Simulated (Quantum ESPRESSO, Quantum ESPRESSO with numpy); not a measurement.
# ZnO (zincite): strain of the first free axis against imposed strain, fitted and tested on a withheld row

System: ZnO (zincite), 2 Zn and 2 O in the cell. From the study “ZnO (zincite) under biaxial strain, [001] free”.

Method: DFT PBE, scalar-relativistic, plane waves, PseudoDojo norm-conserving pseudopotentials, table sr-pbe-0.4.1-standard (Quantum ESPRESSO 7.5). Settings shared by all rows: cutoff 84 Ry, 9×9×4 k-mesh. Under compression the gap changes by -14 meV for each per cent of compression (line through 5 points, worst residual 1 meV). Under tension the gap changes by +4 meV for each per cent of tension (line through 5 points, worst residual 1 meV). Semilocal functionals usually give gaps that are too small, and light masses that are too light along with them.

In-plane strain imposed, axis [001] free.

Results; the value marked ? is withheld:

| imposed strain | strain of the first free axis |
| --- | --- |
| -0.02 | 0.01937 |
| -0.015 | 0.01468 |
| -0.01 | 0.00992 |
| -0.005 | 0.00509 |
| 0 | 0.00018 |
| 0.005 | -0.00472 |
| 0.01 | -0.00969 |
| 0.015 | ? |
| 0.02 | -0.01976 |

**Question.** What strain of the first free axis should the row at imposed strain = 0.015 hold? Fit a suitable law to the other rows.

**Law.** Within linear elasticity a free axis answers in proportion to the imposed strain x; a constant takes up the residual stress of the start and a quadratic term the anharmonic part. In symbols, η = c0 + c1 x + c2 x².

**Fit.** Least squares on 8 rows gives c0 = 2.0546e-4, c1 = -0.97898 and c2 = -0.986975.

| imposed strain | computed | fit | computed − fit |
| --- | --- | --- | --- |
| -0.02 | 0.01937 | 0.019390 | -0.000020 |
| -0.015 | 0.01468 | 0.014668 | 0.000012 |
| -0.01 | 0.00992 | 0.009897 | 0.000023 |
| -0.005 | 0.00509 | 0.005076 | 0.000014 |
| 0 | 0.00018 | 0.000205 | -0.000025 |
| 0.005 | -0.00472 | -0.004714 | -0.000006 |
| 0.01 | -0.00969 | -0.009683 | -0.000007 |
| 0.02 | -0.01976 | -0.019769 | 0.000009 |

The ratio is c1 = -0.979.

**Prediction.** At imposed strain = 0.015 the law predicts -0.014701. The computed value is -0.01468, 0.000021 above the prediction (0.1 % of it). The row lies between fitted rows, so this is an interpolation. The miss is 1.3 times the rms residual of the fit, 0.000016.

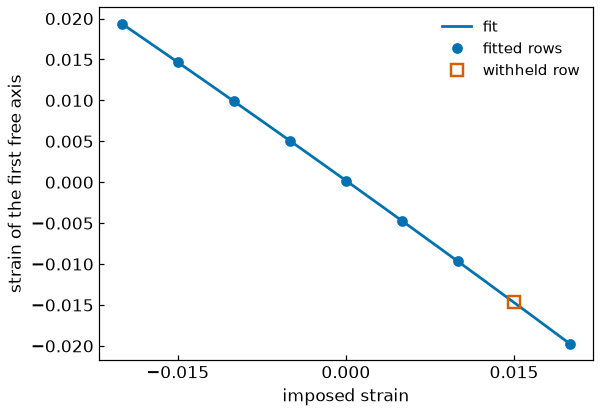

The rows, the fitted law and the withheld row.

Wall times in the study that this comes from, which may hold more runs than are used here (Quantum ESPRESSO's pw.x, PBE, ZnO, 4 atoms, cutoff 84 Ry), all on 4 MPI ranks of Arm Neoverse V1, shared host:

| run | k-mesh | dense mesh | runs | wall time |
| --- | --- | --- | --- | --- |
| SCF | 6×6×4 | – | 1 | 12 s |
| cell relaxation | 9×9×4 | – | 1 | 2 min |
| SCF | 9×9×4 | – | 1 | 27 s |
| relaxation of atoms | 9×9×4 | – | 19 | 22 s to 1.7 min each |
| states at fixed density | 18×18×8 | 18×18×8 | 9 | 47 to 54 s each |
| bands at fixed density | – | – | 18 | 20 to 39 s each |

Each time is that of one step. Some steps read the files of earlier runs, which need not all be listed here.

[Hosts, paths, dates, database ids (printed as entryN), source tags and the programs' standing remarks are cut or masked in the printed files.]
